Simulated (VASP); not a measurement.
# The band structure of CsPbCl₃, by element

CsPbCl₃ in the cubic space group Pm3̄m, a = 5.605 Å. Calculated in VASP with the PBEsol functional and spin–orbit coupling (6 × 6 × 6 k-points). The size of the dots shows how much of each state lies on each element, as shares of the weight projected on atoms.

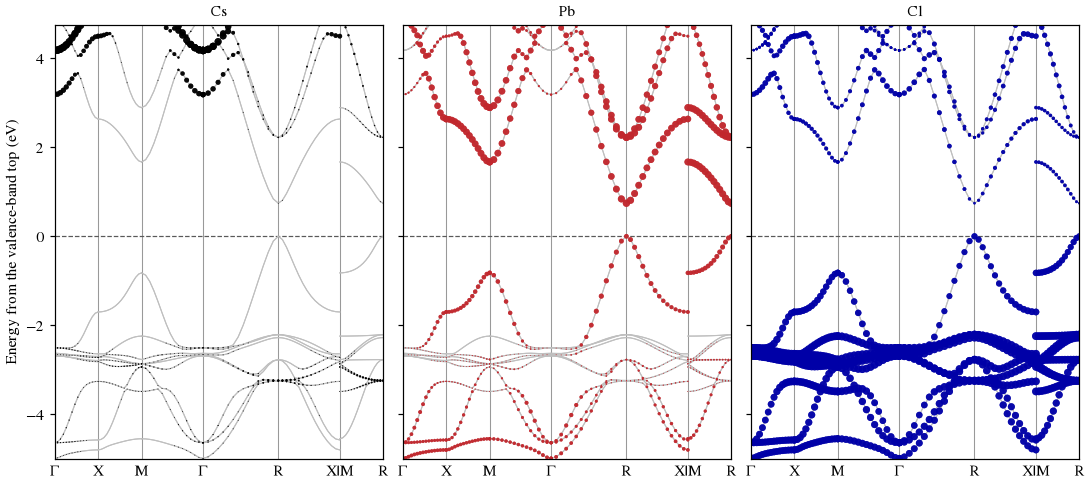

At the valence-band top, at R, 64 % of the weight lies on Cl and 36 % on Pb. At the conduction-band bottom, at R, 88 % of the weight lies on Pb, 11 % on Cl and 1 % on Cs. Both band edges lie at R on this path. The smallest gap on the path, 0.74 eV, is a vertical one to within 0.01 eV. Gaps from PBEsol tend to fall short of measured ones, often by a third or more.

Run time: 6.8 min on 4 MPI ranks of Intel Xeon 6975P-C (Granite Rapids), shared host (VASP, SCF and bands, PBEsol, spin-orbit, CsPbCl3, 5 atoms, k-mesh 6×6×6, cutoff 400 eV).
